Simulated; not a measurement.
**Field-gradient calculation of Ta**

System: Ta (I4/mmm, 1 atom in the cell).
Method: DFT, PBE, PAW with the program's default frozen-core files, scalar-relativistic, no spin polarisation.

The structure derives from an entry of the Crystallography Open Database. It belongs to a series of runs on one base structure; here: zz strain of +2 %, PAW files. Figures and captions count atoms from 1; the log counts them from 0 in places.

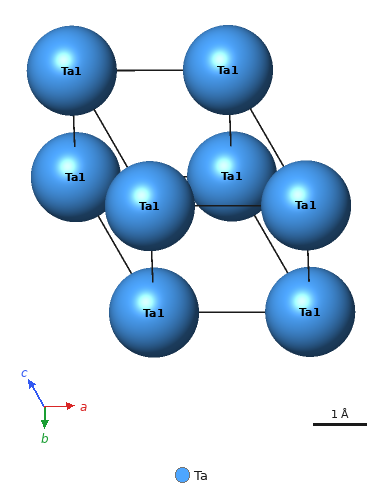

*The structure (spheres-only view of the reduced cell, seen at an oblique angle; atoms are numbered from 1 in the order of the input).*

The input:
```yaml
crystal:
  lattice:
    - [0.0, 2.11, 2.1522]
    - [2.11, 0.0, 2.1522]
    - [2.11, 2.11, 0.0]
  atoms:
    - { symbol: Ta, position: [0.0, 0.0, 0.0] }
kpoints:
  mp_grid: { grid: [15, 15, 15] }
scf:
  occupations: { method: fermi_dirac, width: 0.08 }
hamiltonian:
  xc: pbe
  pseudopotentials: { kind: paw }
output:
  forces: true
  stress: true
  eigenvalues: true
  efg: { contact_densities: true }
  write_density: true
  write_potential: true
  elf: true
  volumetric_format: npy
```

Hardware: 1 thread of Arm Neoverse V2, 24 GiB of memory available, shared host.

Run as:
```bash
dft run input.yaml --threads 1 --pin off --max-ram 3072MiB --backend cpu --events-out ev --progress --plain --runs-dir out
```

Output:
```
Ta: output.efg is read without spin–orbit coupling, which moves field gradients at and beside such atoms by some per cent and up to a factor of two; PAW files take it under magnetization.noncollinear and magnetization.spin_orbit
Engine: dft, aarch64-unknown-linux-gnu
Pseudopotentials: kind: paw
Pseudopotential: Ta, paw, valence charge 13, recommended cutoff 420 eV (normal), Ta.paw
Functional definition: PBE
  parameter kappa = 0.804
  parameter beta = 0.06672455060314922
  exchange = pbe_x(kappa = kappa, mu = beta*pi^2/3)
  correlation = pbe_c(beta = beta)
Crystal: 1 atoms, lattice volume = 19.164 Å³
Basis set: ecut = 420 eV, 347 PW (Γ), exchange–correlation on 48×48×40 points (8 copies of the dense FFT grid, shifted against one another)
Bands: 11, of which v1, the nominal top of the filled ones, is band 7 counted from 1 (6 counted from 0)
Symmetry: 16 space group operations
Space group: I4/mmm (ITA 139), of the structure as read, at distance tolerance 2.7e-5 Å
k-points: 288 of 3375
Non-local potential: Ta, projectors of the file, l = 0: 3, l = 1: 2, l = 2: 2, l = 3: 1
PAW form: soft (Blöchl's): semilocal exchange-correlation on the pseudo side does not see the compensation charge
PAW one-centre angular grid: Ta, 590 points (default); XC on 64 Gauss nodes
Initial density: superposition of atomic densities (neutral atoms: chi_scale 0, normalization atom), corrected by the library's trained network
Initial wavefunctions: pseudopotential atomic-orbital guess
Functional: x = pbe(κ = 0.804, μ = 0.2195149727645171), c = pbe(β = 0.06672455060314922)
SCF iter   1: F=—  HF=-9932.020328 eV  |F-HF|=—  |Δ(HF+E_count)|=         —  Δρ=2.90e-3  dr2=7.06e-4  ethr=1.77e-3  ⟨swp⟩=5.2  Hψ=17866  notcnv=0
preconditioner: auto → none  [metal: Δε(μ)=0.009 eV  Ē_g=7.679 eV  σ=0.080 eV  W_gap=0.03  n_scr=0 (ndim 8)  ℏωp=19.0 eV  f_vac=0.000  D(μ)=1.40/eV (n_scr^D=14)]
SCF iter   2: F=—  HF=-9932.020500 eV  |F-HF|=—  |Δ(HF+E_count)|=   1.72e-4  Δρ=1.57e-3  dr2=1.72e-4  ethr=5.43e-6  ⟨swp⟩=2.6  Hψ=7115  notcnv=0
SCF iter   3: F=—  HF=-9932.020629 eV  |F-HF|=—  |Δ(HF+E_count)|=   1.29e-4  Δρ=2.00e-4  dr2=3.52e-6  ethr=1.32e-6  ⟨swp⟩=2.0  Hψ=3875  notcnv=0
SCF iter   4: F=—  HF=-9932.020628 eV  |F-HF|=—  |Δ(HF+E_count)|=   1.57e-6  Δρ=7.21e-5  dr2=2.85e-7  ethr=2.71e-8  ⟨swp⟩=2.0  Hψ=4886  notcnv=0
SCF iter   5: F=—  HF=-9932.020628 eV  |F-HF|=—  |Δ(HF+E_count)|=   4.95e-8  Δρ=3.99e-5  dr2=1.17e-7  ethr=2.19e-9  ⟨swp⟩=2.3  Hψ=4623  notcnv=0
SCF iter   6: F=-9932.020628 eV  HF=-9932.020628 eV  |F-HF|=5.31e-9  |Δ(HF+E_count)|=   3.35e-8  Δρ=1.39e-5  dr2=1.29e-8  ethr=7.69e-10  ⟨swp⟩=7.0  Hψ=13786  notcnv=0
SCF 1 converged in 6 iterations: F = -9932.020628 eV  dr2 = 1.29e-8
  greatest PAW one-centre occupation: 0.999 electrons in one spin orbital (limit 2), on the Ta atom at site 0 (counted from 0), in its partial waves of l = 0
```

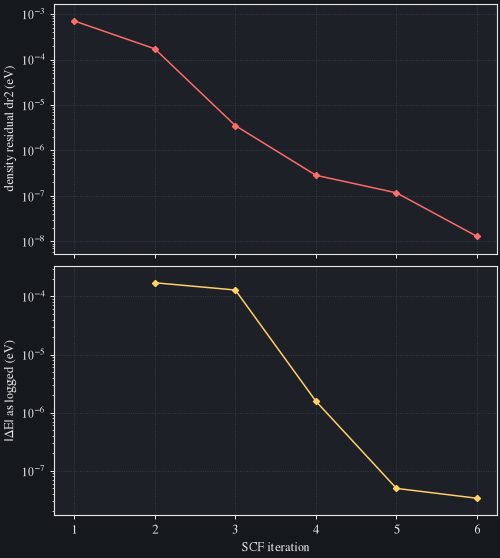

*Convergence of the self-consistent field: density residual dr2 and size of the energy change against the SCF iteration.*

The residual falls at every step.

```
SCF converged after 6 iterations
Free energy (F): -9932.020628 eV
Harris-Foulkes:  -9932.020628 eV  (|F-HF|=5.31e-9)
Internal energy: -9931.991724 eV  (E = F + TS)
E sigma→0 (E₀):  -9932.006176 eV
Entropy (-TS):   -0.028904 eV (-28.904 meV/atom)
Fermi energy:    17.720197 eV
--- Per-component energies (eV) ---
  E_band       = -120.533136
  E_kinetic    = 364.110795
  E_local      = -582.520963  (includes V_loc(G=0)·N_el)
  E_nonlocal   = 13.970831
  E_hartree    = 199.728803
  E_xc         = -217.807389
  E_vxc        = -203.161245  (∫ρ·V_xc dr)
  E_paw        = -8396.208059  (= ΣΔE_a)
  E_vpaw       = -112.390568  (= ΣTr[D̂ρ^β])
  E_aug_tail   = 0.000153  (compensation charges beyond the density's cutoff)
  E_ewald      = -1313.265895
  E_smearing   = -0.028904  (= −TS)
  E_closure    = 0.000000  (closes the sum)
  Σ components = -9932.020628   (vs F -9932.020628, Δ=0.00e0)
--- Forces (eV/Å), atoms counted from 1 ---
  atom   1  Ta    -0.00000000     0.00000000     0.00000000
  max |Σ_I F_I| component: 2.47e-32 eV/Å
--- Stress (GPa, compression-positive) ---
       -3.934844       0.000000       0.000000
        0.000000      -3.934844       0.000000
        0.000000       0.000000      -1.609871
  P = ⅓ Tr σ = -3.1599 GPa (-31.599 kbar)
--- PAW observables at the nuclei: V_zz in 10²¹ V/m², potentials from the cell's mean, atoms counted from 1 ---
  atom   1  Ta V_zz =    -2.822967   η = 0.0000   by run symmetry: allowed
            electrostatic potential = -14499.733052 V   contact ρ = 8154563.088635 e/Å³
--- Band table (eV; the first three rows and the last of 288) ---
  k-point 0: bands = ["-49.8986", "-15.9254", "-15.9241", "-15.9241", "9.6968", "18.0101", "18.2656", "18.2656", "20.9137", "21.2734", "29.8242"]
  k-point 1: bands = ["-49.8952", "-15.9683", "-15.9311", "-15.9291", "9.8701", "17.9699", "18.2367", "18.3489", "20.8418", "21.1854", "30.1833"]
  k-point 2: bands = ["-49.8854", "-16.0907", "-15.9485", "-15.9432", "10.3661", "17.6496", "18.3786", "18.5537", "20.7151", "21.0055", "31.0487"]
  k-point 287: bands = ["-49.7962", "-16.7985", "-16.2669", "-16.2407", "13.5243", "14.5889", "19.9529", "23.0810", "23.9488", "24.4278", "27.7843"]
```

File rho_z.tsv:
```
# z_ang	rho[e/angstrom^3]
# format = dft-planar-average/11
# lattice	0.000000000	2.110000000	2.152200000
# lattice	2.110000000	0.000000000	2.152200000
# lattice	2.110000000	2.110000000	0.000000000
# sites	1
# site	73	0.000000000	0.000000000	0.000000000
0.000000	1.215996e0
0.149200	1.195488e0
0.298399	1.125147e0
0.447599	9.937485e-1
0.596798	8.119814e-1
0.745998	6.166531e-1
0.895197	4.498509e-1
1.044397	3.360885e-1
1.193596	2.754436e-1
1.342796	2.498651e-1
1.491995	2.428458e-1
1.641195	2.498651e-1
1.790394	2.754436e-1
1.939594	3.360885e-1
2.088793	4.498509e-1
2.237993	6.166531e-1
2.387192	8.119814e-1
2.536392	9.937485e-1
2.685592	1.125147e0
2.834791	1.195488e0
```

File v_z.tsv:
```
# z_ang	v_es[eV]	v_tot[eV]
# format = dft-planar-average/11
# xc	pbe
# density_cutoff_ev	1680
# datasets	Ta=:simpson_from_first_knot:soft
# lattice	0.000000000	2.110000000	2.152200000
# lattice	2.110000000	0.000000000	2.152200000
# lattice	2.110000000	2.110000000	0.000000000
# sites	1
# site	73	0.000000000	0.000000000	0.000000000
0.000000	-2.002313e0	-1.720124e1
0.149200	-1.411743e0	-1.648349e1
0.298399	2.623753e-1	-1.443035e1
0.447599	2.747092e0	-1.132275e1
0.596798	5.663436e0	-7.591962e0
0.745998	8.632279e0	-3.712553e0
0.895197	1.137669e1	-9.857076e-2
1.044397	1.373171e1	2.939925e0
1.193596	1.555681e1	5.195518e0
1.342796	1.667914e1	6.487198e0
1.491995	1.703696e1	6.864969e0
1.641195	1.667914e1	6.487198e0
1.790394	1.555681e1	5.195518e0
1.939594	1.373171e1	2.939925e0
2.088793	1.137669e1	-9.857076e-2
2.237993	8.632279e0	-3.712553e0
2.387192	5.663436e0	-7.591962e0
2.536392	2.747092e0	-1.132275e1
2.685592	2.623753e-1	-1.443035e1
2.834791	-1.411743e0	-1.648349e1
```

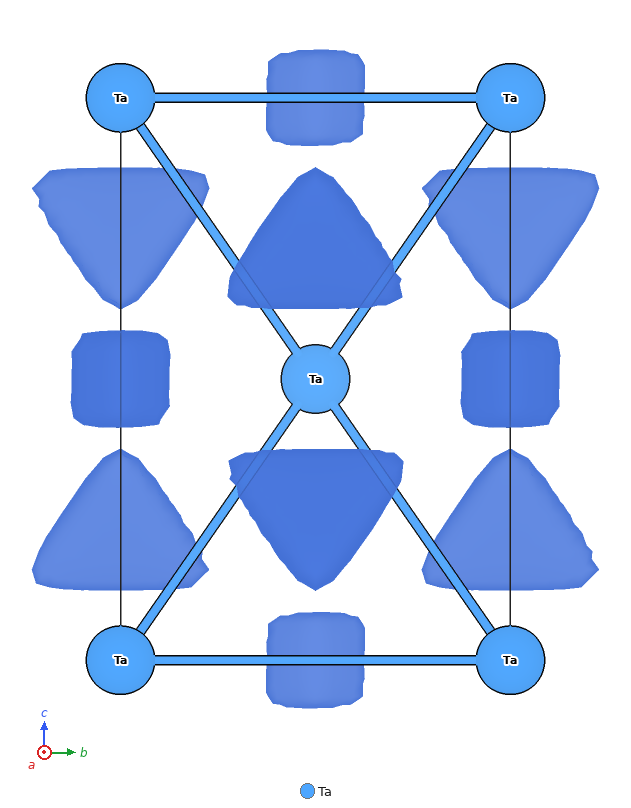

*Isosurface of the ELF at 0.5 (blue), seen along the a axis. Only the valence region is drawn (cores and ρ < 0.01 e/Å³ removed). Sticks mark near contacts. The outline is the cell set on symmetry axes.*

Along the contacts the grid gives the following. Ta–Ta (2.98 Å): the ELF is about 0.30 at the midpoint (no localised pair between them). In a PAW calculation such maps are meaningful between the atoms, not at the nuclei.

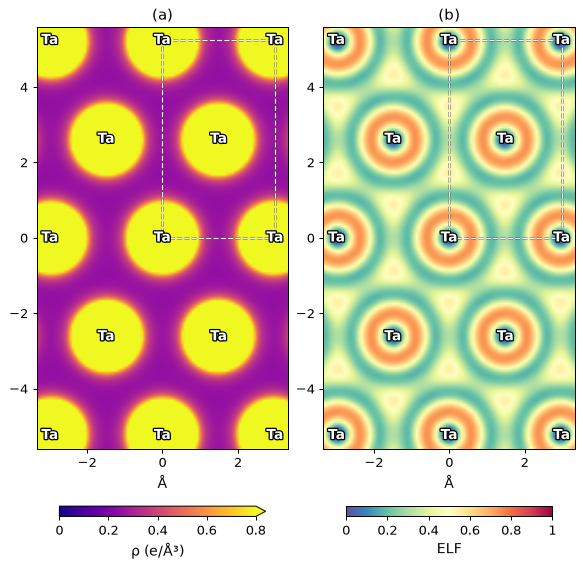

*(a) valence pseudo-density; (b) ELF on the (101) plane of the conventional cell.*

Ta–Ta (2.98 Å): ρ at the midpoint is about 0.27 e/Å³; the ELF is about 0.30 at the midpoint (no shared electron pair). Away from the nuclei the density in this plane falls to 0.24 e/Å³ at its lowest. The strong features right at Ta lie inside the PAW spheres (semicore, d or f shells) and say nothing about bonding.

Key numbers:

| quantity | value |
| --- | --- |
| outcome | converged |
| space group (tolerance 0.01 Å) | I4/mmm (139) |
| electrons treated | 13 |
| free energy | −9932.0206 eV |
| Fermi energy | 17.720 eV |
| pressure | −3.16 GPa |
| field gradient V_zz (10²¹ V/m²) | Ta −2.82 |
| largest force (length of the vector) | under 0.001 eV/Å |
| wall time | 4.8 s |
| peak memory | 0.39 GiB |

Warnings of the run: the field gradients leave out spin–orbit coupling. Spin–orbit coupling is left out, which matters for Ta.
